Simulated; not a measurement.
# Atoms in CdRh₂O₄

CdRh₂O₄, cubic, space group Fd3̄m (No. 227), with a = 8.796 Å. Cell and atoms were relaxed with r²SCAN.

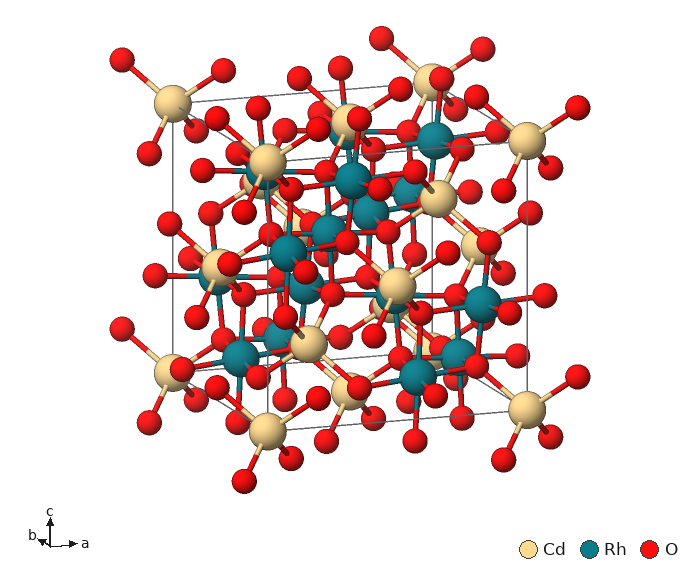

Thin lines mark the conventional cell. Atoms beyond the cell are drawn where they complete the neighbours of those inside.

Around each Cd lie four O, at the corners of a regular tetrahedron, 2.18 Å away. Around each Rh lie six O, at the corners of a distorted octahedron, 2.05 Å away. No two CdO₄ tetrahedra have an atom in common. The RhO₆ octahedra share edges with one another. Each O is bound to one Cd and three Rh. The bonds link all atoms into one three-dimensional net.

With 8 formula units in a cell of 680.5 Å³ the density is 7.46 g/cm³. The run says nothing on whether this crystal structure is the stable one.

The run (cell relaxation, r2SCAN, CdRh2O4, 14 atoms, k-mesh 5×5×5, cutoff 500 eV) took 8.8 s on 4 threads of Intel Xeon Platinum 8488C (Sapphire Rapids), shared host.
